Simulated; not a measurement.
## Quasiparticle gap of Bi2S3 (Bismuthinite)

How far does one-shot GW move the PBE gap of Bi2S3 (Bismuthinite)?

Main program and level: unnamed code; PBE, then G0W0 on it, plane waves, PAW.

**Experimental background.**

- Gap 1.3 eV: band gap, approximate experimental value from earlier reports; bulk crystal (pristine material, literature) (quoted in “Thermoelectric Performance of n-Type Magnetic Element Doped Bi2S3”, 2022, pmc:9096796).

This is a report of a sequence of runs, with most program output left out.

**1. Set-up**

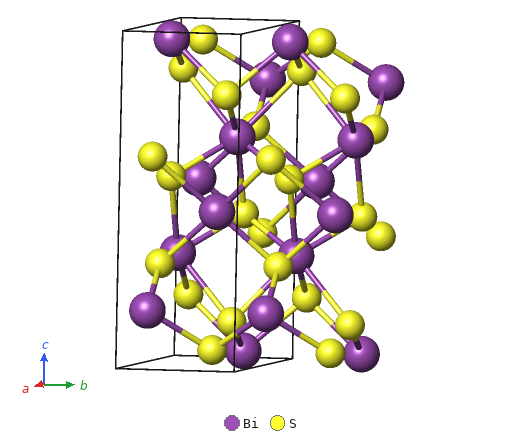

Start, viewed slightly off an axis; bismuth purple, sulfur yellow. 1×2×1 cells are drawn.

The cell and positions come from the Crystallography Open Database and are kept as given unless a step says otherwise. Spin-orbit coupling is left out unless a step names it. The default PAW set here is soft_2. Its files were made with PBE.

**2. The PBE band structure**

Levels along a band path, at the cheap level, show where the edges lie and whether the meshes to come will hold them.

This step: DFT, PBE, plane waves, PAW.

input.yaml reads:

```yaml
crystal:
  lattice:
    - [11.316, 0.0, 0.0]
    - [0.0, 3.9709, 0.0]
    - [0.0, 0.0, 11.178]
  atoms:
    - { symbol: Bi, position: [0.48339, 0.25, 0.32581] }
    - { symbol: Bi, position: [0.01661, 0.75, 0.82581] }
    - { symbol: Bi, position: [0.98339, 0.25, 0.17419] }
    - { symbol: Bi, position: [0.51661, 0.75, 0.67419] }
    - { symbol: Bi, position: [0.34069, 0.75, 0.03429] }
    - { symbol: Bi, position: [0.15931, 0.25, 0.53429] }
    - { symbol: Bi, position: [0.84069, 0.75, 0.46571] }
    - { symbol: Bi, position: [0.65931, 0.25, 0.96571] }
    - { symbol: S, position: [0.2854, 0.25, 0.1941] }
    - { symbol: S, position: [0.2146, 0.75, 0.6941] }
    - { symbol: S, position: [0.7854, 0.25, 0.3059] }
    - { symbol: S, position: [0.7146, 0.75, 0.8059] }
    - { symbol: S, position: [0.55, 0.75, 0.1284] }
    - { symbol: S, position: [0.95, 0.25, 0.6284] }
    - { symbol: S, position: [0.05, 0.75, 0.3716] }
    - { symbol: S, position: [0.45, 0.25, 0.8716] }
    - { symbol: S, position: [0.3756, 0.75, 0.4423] }
    - { symbol: S, position: [0.1244, 0.25, 0.9423] }
    - { symbol: S, position: [0.8756, 0.75, 0.0577] }
    - { symbol: S, position: [0.6244, 0.25, 0.5577] }
kpoints:
  mp_grid: { grid: [2, 6, 2] }
  band_path:
    path:
      - [[0.0, 0.0, 0.0], [0.5, 0.0, 0.0], [0.5, 0.5, 0.0], [0.0, 0.5, 0.0], [0.0, 0.0, 0.0], [0.0, 0.0, 0.5], [0.5, 0.0, 0.5], [0.5, 0.5, 0.5], [0.0, 0.5, 0.5], [0.0, 0.0, 0.5]]
      - [[0.5, 0.0, 0.0], [0.5, 0.0, 0.5]]
      - [[0.0, 0.5, 0.0], [0.0, 0.5, 0.5]]
      - [[0.5, 0.5, 0.0], [0.5, 0.5, 0.5]]
    npoints: 10
hamiltonian:
  xc: pbe
scf:
  occupations: { method: fermi_dirac, width: 0.02 }
  n_extra_bands: 10
output:
  eigenvalues: true
```

Launch:

```console
> dft run input.yaml --threads 16 --pin off --max-ram 82944MiB --backend cuda --events-out ev --progress --plain --runs-dir out --devices 1 --max-vram 78GiB
```

Wall time 3.3 s (1 × NVIDIA GB200 (shared by 2 runs) with 16 threads of Arm Neoverse V2, shared host); peak memory 1.3 GiB; 12 s of CPU time.

This step gave:

```yaml
filled_bands: 96
gap: 1.420 eV
valence_top_at: k = (0.350, 0.000, 0.000)
conduction_bottom_at: k = (0.000, 0.000, 0.150)
least_direct_gap: 1.454 eV
```

The gap is indirect, with the least direct gap 0.03 eV higher.

Electronic bands along the path, in eV, zero at the top of the highest nominally filled band:

| point | band 93 | band 94 | band 95 | band 96 | band 97 | band 98 | band 99 | band 100 |
| --- | --- | --- | --- | --- | --- | --- | --- | --- |
| Γ | -0.21 | -0.21 | -0.18 | -0.12 | 1.43 | 1.75 | 1.90 | 2.18 |
| X | -0.31 | -0.31 | -0.02 | -0.02 | 1.78 | 1.78 | 1.96 | 1.96 |
| S | -0.37 | -0.37 | -0.37 | -0.37 | 2.44 | 2.44 | 2.44 | 2.44 |
| Y | -0.53 | -0.53 | -0.26 | -0.26 | 2.29 | 2.29 | 2.42 | 2.42 |
| Γ | -0.21 | -0.21 | -0.18 | -0.12 | 1.43 | 1.75 | 1.90 | 2.18 |
| Z | -0.33 | -0.33 | -0.10 | -0.10 | 1.58 | 1.58 | 2.36 | 2.36 |
| U | -0.27 | -0.27 | -0.17 | -0.17 | 1.66 | 1.66 | 2.31 | 2.31 |
| R | -0.64 | -0.64 | -0.64 | -0.64 | 2.24 | 2.24 | 2.24 | 2.24 |
| T | -0.57 | -0.57 | -0.38 | -0.38 | 1.98 | 1.98 | 2.29 | 2.29 |
| Z | -0.33 | -0.33 | -0.10 | -0.10 | 1.58 | 1.58 | 2.36 | 2.36 |
| jump to X | -0.31 | -0.31 | -0.02 | -0.02 | 1.78 | 1.78 | 1.96 | 1.96 |
| U | -0.27 | -0.27 | -0.17 | -0.17 | 1.66 | 1.66 | 2.31 | 2.31 |
| jump to Y | -0.53 | -0.53 | -0.26 | -0.26 | 2.29 | 2.29 | 2.42 | 2.42 |
| T | -0.57 | -0.57 | -0.38 | -0.38 | 1.98 | 1.98 | 2.29 | 2.29 |
| jump to S | -0.37 | -0.37 | -0.37 | -0.37 | 2.44 | 2.44 | 2.44 | 2.44 |
| R | -0.64 | -0.64 | -0.64 | -0.64 | 2.24 | 2.24 | 2.24 | 2.24 |

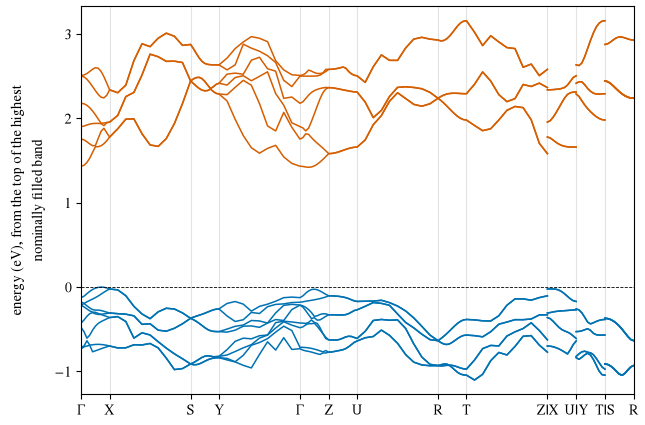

Electronic bands along the path; lines of filled and empty bands in two colours.

**3. The quasiparticle correction**

G0W0 replaces the xc potential by the self-energy, built once from these orbitals. Only a window of levels is corrected, while the sums run over the empty bands that the input names. This step takes hard PAW files.

This step: G0W0 on PBE, plane waves, PAW.

Changes to input.yaml since step 2:

```diff
@@ -27,16 +27,13 @@
 kpoints:
-  mp_grid: { grid: [2, 6, 2] }
-  band_path:
-    path:
-      - [[0.0, 0.0, 0.0], [0.5, 0.0, 0.0], [0.5, 0.5, 0.0], [0.0, 0.5, 0.0], [0.0, 0.0, 0.0], [0.0, 0.0, 0.5], [0.5, 0.0, 0.5], [0.5, 0.5, 0.5], [0.0, 0.5, 0.5], [0.0, 0.0, 0.5]]
-      - [[0.5, 0.0, 0.0], [0.5, 0.0, 0.5]]
-      - [[0.0, 0.5, 0.0], [0.0, 0.5, 0.5]]
-      - [[0.5, 0.5, 0.0], [0.5, 0.5, 0.5]]
-    npoints: 10
+  mp_grid: { grid: [2, 4, 2] }
 hamiltonian:
   xc: pbe
+  pseudopotentials: { kind: paw, source: dft }
 scf:
-  occupations: { method: fermi_dirac, width: 0.02 }
-  n_extra_bands: 10
-output:
-  eigenvalues: true
+  occupations: { method: fixed }
+gw:
+  n_empty_bands: 2987
+  ecut_chi: 190.0
+  qp_bands: [v4, c4]
+  qp_kpoints: band_edges
+  screening: { model: contour_deformation }
```

Run time: 6.6 min. Hardware: 1 × NVIDIA GB200 (shared by 2 runs) with 16 threads; peak memory 25 GiB.

This step gave:

| Quantity | Value |
| --- | --- |
| bands summed | 3115 |
| RPA ε∞ on this mesh (eigenvalues) | 10.01, 13.27, 13.44 |
| plane waves in the screening matrix | 3021 |
| q-points in the mesh | 16 |
| G0W0 gap on the mesh | 1.838 eV |
| k of the valence top | -0.5, 0, 0 |
| k of the conduction bottom | 0, 0, 0 |
| starting gap on the mesh | 1.460 eV |
| Z at the valence top | 0.7319 |
| Z at the conduction bottom | 0.7787 |
| least direct G0W0 gap on the computed points | 1.925 eV |

The gap on the mesh goes from 1.46 eV to 1.84 eV, a correction of +0.38 eV. Between the two edge states, bare exchange in place of the xc potential would open the gap by 5.22 eV, and correlation takes back 4.85 eV. The start differs from the 1.42 eV found before because this mesh misses an edge (the files differ too).

Limits: finite bands, cutoff and mesh; no spin-orbit coupling; coarse k mesh. v1 is the top filled band, c1 the lowest empty one. The levels before and after the correction (eV, zero at the valence-band top of each column):

|  | conduction bottom | valence top |
| --- | --- | --- |
| Kohn-Sham | 1.46 | 0.00 |
| G0W0 | 1.84 | 0.00 |

|  | level | occupation | energy (eV) |
| --- | --- | --- | --- |
| Kohn-Sham | Γ v3 | 2 | -0.191 |
| Kohn-Sham | Γ v2 | 2 | -0.156 |
| Kohn-Sham | Γ v1 | 2 | -0.103 |
| Kohn-Sham | Γ c1 | 0 | 1.460 |
| Kohn-Sham | Γ c2 | 0 | 1.783 |
| Kohn-Sham | Γ c3 | 0 | 1.931 |
| Kohn-Sham | (-0.5 0 0) v3 | 2 | -0.286 |
| Kohn-Sham | (-0.5 0 0) v2-v1 | 2 | 0.000 |
| Kohn-Sham | (-0.5 0 0) c1-c2 | 0 | 1.807 |
| Kohn-Sham | (-0.5 0 0) c3 | 0 | 1.984 |
| G0W0 | Γ v3 | 2 | -0.178 |
| G0W0 | Γ v2 | 2 | -0.179 |
| G0W0 | Γ v1 | 2 | -0.087 |
| G0W0 | Γ c1 | 0 | 1.838 |
| G0W0 | Γ c2 | 0 | 2.258 |
| G0W0 | Γ c3 | 0 | 2.384 |
| G0W0 | (-0.5 0 0) v3 | 2 | -0.265 |
| G0W0 | (-0.5 0 0) v2-v1 | 2 | 0.000 |
| G0W0 | (-0.5 0 0) c1-c2 | 0 | 2.276 |
| G0W0 | (-0.5 0 0) c3 | 0 | 2.438 |

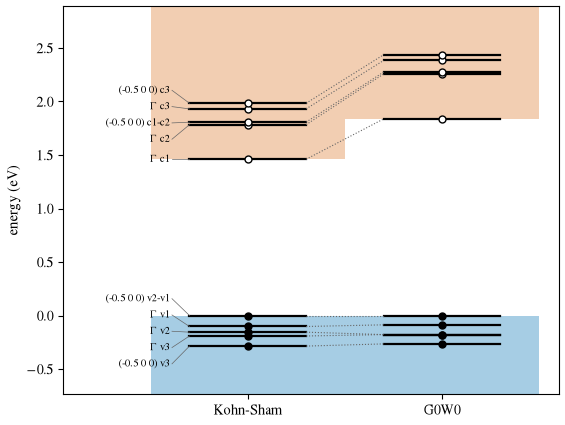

Levels before and after the correction. Shaded: valence and conduction bands. Filled marks are occupied levels, open marks empty ones.

Mean over the mesh in bins of 0.25 1/Å. Static inverse dielectric function, diagonal against length of q+G:

| length of q+G (Å⁻¹) | static inverse dielectric function, diagonal |
| --- | --- |
| 0.28 | 0.111 |
| 0.75 | 0.231 |
| 0.99 | 0.307 |
| 1.50 | 0.469 |
| 1.75 | 0.541 |
| 2.25 | 0.663 |
| 2.76 | 0.755 |
| 3.01 | 0.790 |
| 3.50 | 0.848 |
| 3.75 | 0.872 |
| 4.25 | 0.913 |
| 4.50 | 0.927 |
| 5.00 | 0.949 |
| 5.50 | 0.964 |
| 5.75 | 0.970 |
| 6.25 | 0.979 |
| 6.50 | 0.983 |
| 6.97 | 0.988 |

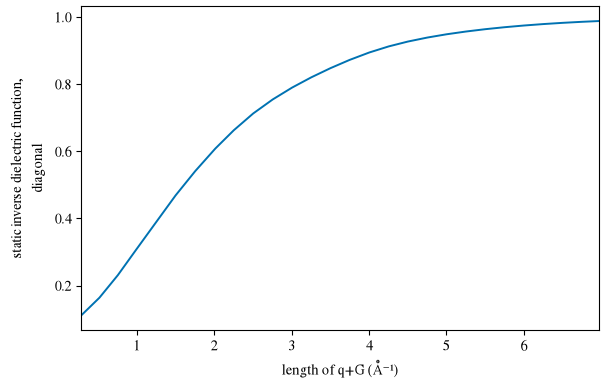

Static inverse dielectric function, diagonal against length of q+G.

How the two edges are built up, in eV (the quasiparticle level is the starting level plus Σx plus Σc less Vxc):

| run | edge | start | Σx | Σc | Vxc | Z | QP |
| --- | --- | --- | --- | --- | --- | --- | --- |
| G0W0 | valence top | 8.50 | -17.47 | 1.57 | -15.38 | 0.73 | 7.98 |
| G0W0 | conduction bottom | 9.96 | -9.66 | -3.28 | -12.80 | 0.78 | 9.81 |

The mesh misses an edge: the PBE gap is 1.46 eV on it and 1.42 eV over path and its own mesh together. Taking the shift of +0.38 eV as rigid gives 1.80 eV for the zone.

**4. What spin-orbit coupling does to the gap**

Spin-orbit coupling can split or shift the edges; a non-collinear run measures by how much.

This step: DFT, PBE with spin-orbit coupling, plane waves, PAW.

Changes to input.yaml since step 3:

```diff
@@ -27,13 +27,26 @@
 kpoints:
-  mp_grid: { grid: [2, 4, 2] }
+  mp_grid: { grid: [2, 6, 2] }
+  band_path:
+    path:
+      - [0.0, 0.0, 0.0]
+      - [0.5, 0.0, 0.0]
+      - [0.5, 0.5, 0.0]
+      - [0.0, 0.5, 0.0]
+      - [0.0, 0.0, 0.5]
+      - [0.5, 0.0, 0.5]
+      - [0.5, 0.5, 0.5]
+      - [0.0, 0.5, 0.5]
+      - [0.35, 0.0, 0.0]
+      - [0.0, 0.0, 0.15]
+      - [0.0, 0.0, 0.2]
+    npoints: 1
 hamiltonian:
   xc: pbe
-  pseudopotentials: { kind: paw, source: dft }
 scf:
   occupations: { method: fixed }
-gw:
-  n_empty_bands: 2987
-  ecut_chi: 190.0
-  qp_bands: [v4, c4]
-  qp_kpoints: band_edges
-  screening: { model: contour_deformation }
+  n_extra_bands: 20
+magnetization:
+  noncollinear: true
+  spin_orbit: true
+output:
+  eigenvalues: true
```

The job ended after 3.3 s (1 × NVIDIA GB200 (shared by 2 runs) with 16 threads; peak memory 2.2 GiB).

Numbers from this step:

| Quantity | Value |
| --- | --- |
| gap | 0.9776 eV |
| valence top at | k = (0.350, 0.000, 0.000) |
| conduction bottom at | k = (0.000, 0.000, 0.150) |
| least direct gap | 1.009 eV |

The gap stands −0.44 eV against PBE.

With spin-orbit coupling the PBE gap goes from 1.420 eV to 0.978 eV, a change of −0.443 eV, read at the same corners and edge points and on the mesh. Added to the G0W0 gap, 1.798 eV (1.838 eV on the mesh, less 0.040 eV for edges off it), it gives 1.355 eV.

**5. Summary of results**

```
PBE gap                              : 1.42 eV, indirect (only 33 meV under the direct gap)
G0W0 gap on the mesh                 : 1.84 eV, from k = (-0.500, 0.000, 0.000) to k = Γ
G0W0 gap over the zone (rigid shift) : 1.80 eV
with the spin-orbit change           : 1.36 eV
GW settings                          : 2×4×2 mesh, 2987 empty bands, screening to 190 eV, hard PAW files
known limits                         : not at the basis limit; coarse k mesh
```

In words: The correction moves the gap on the mesh from 1.46 eV to 1.84 eV (+0.38 eV): the valence edge shifts by −0.52 eV and the conduction edge by −0.14 eV on the run's own scale. Z is 0.73 and 0.78 at the edges, as usual for well-defined quasiparticles. The GW step took 6.6 min, about 120 times the 3.3 s of the PBE step. The run is at finite bands, cutoff and mesh; with a second rung (1627 bands and 120 eV gave 1.80 eV, 3115 bands and 190 eV 1.84 eV), a line in one over the bands estimates the limit at 1.88 eV on this mesh. Against experiment, by G0W0@PBE with the spin-orbit change: the gap of 1.36 eV lies +0.06 eV from the measured 1.3 eV (kind not stated, quoted 2022). The step to the limit would move the fundamental gap by +0.05 eV. The calculation has static nuclei and no excitons; a measured gap holds zero-point and thermal motion, which mostly lowers it. The 2×4×2 mesh is coarse for this cell (its supercell is 16 Å along the shortest edge). The RPA ε∞ on it, from the PBE start, is 10.01, 13.27 and 13.44; such meshes misread the long-range screening, most where the gap is narrow.

[Paths, hosts, dates, memory and timing lines, banners, echoed tables and standing remarks are left out of the program output.]

[Logs are printed without paths, hosts, clocks, repeated set-up lines and the standing remarks that a program may print on its own settings, such as how far it seeks lower states.]

[Runs of the session that timed out or met a known fault of the program may be left out.]

[Cells called generated may have been cut or substituted from an entry of the Crystallography Open Database or the Materials Project.]

[Hosts, paths, dates, database ids (printed as entryN), source tags and the programs' standing remarks are cut or masked in the printed files.]
